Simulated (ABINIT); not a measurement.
# K2Te (Fm-3m): Bethe-Salpeter spectra with ABINIT, part 3 of 3

Aim: the absorption spectrum of K2Te (Fm-3m) with electron-hole interaction, and what each part of the kernel does.

ABINIT 10.8.3; LDA and many-body steps on it, plane waves. Known limits of the many-body steps: not at the basis limit; exchange with frozen shells missing; no spin-orbit coupling; coarse k mesh; bindings not settled in the k mesh.

So far. Step 11 (Empty states on the mesh, 4×4×4 mesh, 32 bands): On this mesh the gap is 2.065 eV.

The database entry behind the starting cell differs from later determinations by our own check (0.1 to 0.3 % short, probably kX units), so it need not match the best structure at ambient conditions.

## Step 13: Two recursion steps

Level of this step: Bethe-Salpeter equation on LDA with a scissors shift, plane waves, norm-conserving pseudopotentials (ABINIT).

The input, run.abi:

```
acell 3*1.0 Angstrom
rprim 
  -0.000000000000 4.076000000000 4.076000000000
  4.076000000000 -0.000000000000 4.076000000000
  4.076000000000 4.076000000000 -0.000000000000
ntypat 2
znucl 19 52
natom 3
typat 1 1 2
xred 
  0.250000000000 0.250000000000 0.250000000000
  0.750000000000 0.750000000000 0.750000000000
  0.000000000000 0.000000000000 0.000000000000
pp_dirpath "pseudos"
pseudos "K.upf, Te.upf"
ecut 34
ngkpt 2 2 2
nshiftk 1
shiftk 0 0 0
kptopt 1
chksymbreak 0
istwfk *1
occopt 1
irdwfk 1
optdriver 99
bs_calctype 1
mbpt_sciss 1.529 eV
bs_loband 15
nband 19
bs_exchange_term 1
bs_coulomb_term 11
bs_coupling 0
bs_algorithm 2
bs_freq_mesh 0 7 0.05 eV
zcut 0.15 eV
ecuteps 3.6
ecutwfn 17
inclvkb 2
irdscr 1
bs_haydock_niter 2
indata_prefix "in"
outdata_prefix "out"
tmpdata_prefix "tmp"
```

Started as:

```sh
> OMP_NUM_THREADS=1 mpirun -n 4 abinit run.abi > log
```

Numbers of over 12 decimals in the logs are rounded to 6 here.

Log:

```text
.Version 10.8.3 of ABINIT. v10.8.2 released Aug 2026.

 Symmetries : space group Fm -3 m (#225); Bravais cF (face-center cubic)
[... echo of the input left out ...]
== DATASET  1 ==================================================================
-   mpi_nproc: 4, omp_nthreads: 1 (-1 if OMP is not activated)

--- !DatasetInfo
iteration_state: {dtset: 1, }
dimensions: {natom: 3, nkpt: 3, mband: 19, nsppol: 1, nspinor: 1, nspden: 1, mpw: 3119, }
cutoff_energies: {ecut:  17.0, pawecutdg:  -1.0, }
electrons: {nelect:   3.40000000E+01, charge:   0.00000000E+00, occopt:   1.00000000E+00, tsmear:   1.00000000E-02, }

 Exciton: Calculation of dielectric properties by solving the Bethe-Salpeter equation
 in frequency domain and reciprocal space on a transitions basis set.
 Based on a program developed by L. Reining, V. Olevano, F. Sottile,
 S. Albrecht, and G. Onida. Incorporated in ABINIT by M. Giantomassi.

.Using double precision arithmetic ; gwpc =  8

[... cell and pseudopotentials left out ...]
--------------------------------------------------------------------------------

 ==== K-mesh for the wavefunctions ====
 Number of points in the irreducible wedge :     3
[... list of points left out ...]
 Together with 48 symmetry operations and time-reversal symmetry
 yields     8 points in the full Brillouin Zone.

 ==== Q-mesh for the screening function ====
 Number of points in the irreducible wedge :     3
[... list of points left out ...]
 Together with 48 symmetry operations and time-reversal symmetry
 yields     8 points in the full Brillouin Zone.

 vcoul_init : cutoff-mode = AUXILIARY_FUNCTION
 q-points for optical limit:   1
     1)      0.000010    0.000020    0.000030
 setmesh: FFT mesh size selected  =    30x   30x   30
[...]
q = (  1.415541  0.000000  0.000000) [r.l.u.]
 q = (  0.000000  1.415541  0.000000) [r.l.u.]
 q = (  0.000000  0.000000  1.415541) [r.l.u.]
 q = (  0.000000  1.225895  1.225895) [r.l.u.]
 q = (  1.225895  0.000000  1.225895) [r.l.u.]
 q = (  1.225895  1.225895  0.000000) [r.l.u.]
 Number of electrons calculated from density =   33.8849; Expected =   34.0000
 average of density, n =  0.037075
 r_s =    1.8604
 omega_plasma =   18.5735 [eV]

. Writing resonant excitonic Hamiltonian on file out_BSR; file size=   0.00 [Gb].
 Writing KS-RPA macroscopic dielectric function without local fields to file: out_RPA_NLF_MDF
 Writing GW-RPA macroscopic dielectric function without local fields to file: out_GW_NLF_MDF
 WARNING: Haydock algorithm did not converge within   2.00E-02 after 2 iterations.
 WARNING: Haydock algorithm did not converge within   2.00E-02 after 2 iterations.
 WARNING: Haydock algorithm did not converge within   2.00E-02 after 2 iterations.
 WARNING: Haydock algorithm did not converge within   2.00E-02 after 2 iterations.
 WARNING: Haydock algorithm did not converge within   2.00E-02 after 2 iterations.
 WARNING: Haydock algorithm did not converge within   2.00E-02 after 2 iterations.
 Writing EXC Macroscopic dielectric function to file: out_EXC_MDF

 Macroscopic dielectric function:
 omega [eV] <KS_RPA_nlf>  <GW_RPA_nlf>  <BSE>
   0.0000   4.9606   0.0000   3.5397   0.0000   4.3471   0.0000
   0.0500   4.9622   0.0094   3.5400   0.0021   4.3480   0.0056
   0.1000   4.9668   0.0189   3.5411   0.0042   4.3507   0.0111
[...]
0.4000   5.0622   0.0804   3.5622   0.0172   4.4068   0.0463
   0.4500   5.0903   0.0921   3.5682   0.0194   4.4231   0.0526

== END DATASET(S) ==============================================================
================================================================================

 -outvars: echo values of variables after computation  --------
           etotal      0.0000000000E+00
            nband          19
             nkpt           3
          spgroup         225
 [... the other variables as echoed above ...]

 Calculation completed.
```

The run ended normally, though the input holds a fault or crude settings.

The fault put into this input: two recursion steps.

## Step 14: The runs together

```tsv
run	mesh	transitions	broadening (eV)	direct gap (eV)	lowest state (eV)	binding (eV)	mesh cell's term (eV)	tallest peak (eV)	height
excitons	2×2×2	216	0.15	3.549	2.878	0.670	0.771	2.90	18.2
triplet (no exchange term)	2×2×2	96	0.15	3.549	2.802	0.747	0.771	-	-
beyond Tamm-Dancoff	2×2×2	96	0.15	3.549	2.890	0.659	0.771	2.90	17.3
model screening	2×2×2	216	0.15	3.549	-	-	0.771	2.90	14.2
denser, shifted k mesh (4×4×4)	4×4×4	1728	0.15	3.649	-	-	0.386	5.50	4.96
denser, shifted k mesh (4×4×4)	4×4×4	1728	0.15	3.649	-	-	0.386	5.50	4.96
```

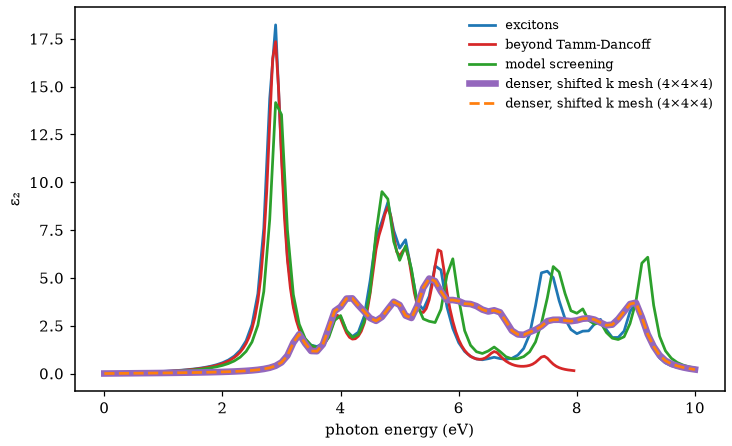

The spectra of the runs.

## Step 15: What came out

```
excitons                       : lowest state 2.878 eV (not settled in the k mesh)
triplet (no exchange term)     : lowest state 2.802 eV (not settled in the k mesh)
beyond Tamm-Dancoff            : lowest state 2.890 eV (not settled in the k mesh)
model screening                : tallest peak 2.9 eV
denser, shifted k mesh (4×4×4) : tallest peak 5.5 eV
denser, shifted k mesh (4×4×4) : tallest peak 5.5 eV
```

In words: On the 2×2×2 mesh the lowest exciton lies at 2.878 eV, 0.670 eV below the direct gap; one cell of the mesh carries a screened Coulomb term of 0.77 eV, so this binding is not shown settled. Triplet (no exchange term), against «excitons (2×2×2)»: the lowest state moves by −0.077 eV (keys changed: nband, bs_exchange_term and bs_freq_mesh). Triplets are dark. Beyond Tamm-Dancoff, against «excitons (2×2×2)»: the lowest state moves by +0.012 eV (keys changed: nband, bs_coupling and bs_freq_mesh). Model screening, against «excitons (2×2×2)»: the tallest peak stays (keys changed: bs_coulomb_term, bs_algorithm, irdscr, mdf_epsinf, irdden, bs_haydock_niter and bs_haydock_tol). Denser, shifted k mesh (4×4×4), against «model screening (2×2×2)»: the tallest peak goes from 2.90 eV to 5.50 eV (keys changed: ngkpt, shiftk, kptopt and ecuteps). Denser, shifted k mesh (4×4×4), against «denser, shifted k mesh (4×4×4)»: the tallest peak stays. For «beyond Tamm-Dancoff» the program prints the energy to 0.01 eV alone, so further digits and smaller shifts mean nothing. A rigid shift treats all transitions alike. In the G0W0 table the openings from the upper filled bands to the empty bands at the same k run from +1.42 to +2.29 eV (median +1.75), where the shift is +1.53 eV, so peaks stand off by such differences. Lines within a few meV of each other can be one level split by numerical noise, or distinct levels. Screening is static and electronic alone, and only transitions inside the band window count. The 2×2×2 mesh is coarse for this cell, which bears on the long-range parts of exchange and screening. The norm-conserving file of at least one element keeps a d shell over frozen s and p shells of the same row. Exchange with those shells is missing from the self-energy, an error of 0.3 to 0.9 eV in cases checked, whose sign depends on which edge lies on those atoms. The many-body steps are scalar-relativistic: spin-orbit coupling is not in them.

[Paths, hosts, dates, memory and timing lines, banners, echoed tables and standing remarks are left out of the program output.]

[Logs are printed without paths, hosts, clocks, repeated set-up lines and the standing remarks that a program may print on its own settings, such as how far it seeks lower states.]

[Runs of the session that timed out or met a known fault of the program may be left out.]

[Hosts, paths, dates, database ids (printed as entryN), source tags and the programs' standing remarks are cut or masked in the printed files.]

[G0W0 gaps are taken among the corrected bands and points alone; a level outside them can change the order at an edge.]

[Where the unnamed code stands beside ABINIT at settings called matched, ABINIT's density can come from a denser mesh and the files from another edition; pairs whose starting gaps differed by over 0.03 eV were left out, so agreement reads better than it is.]
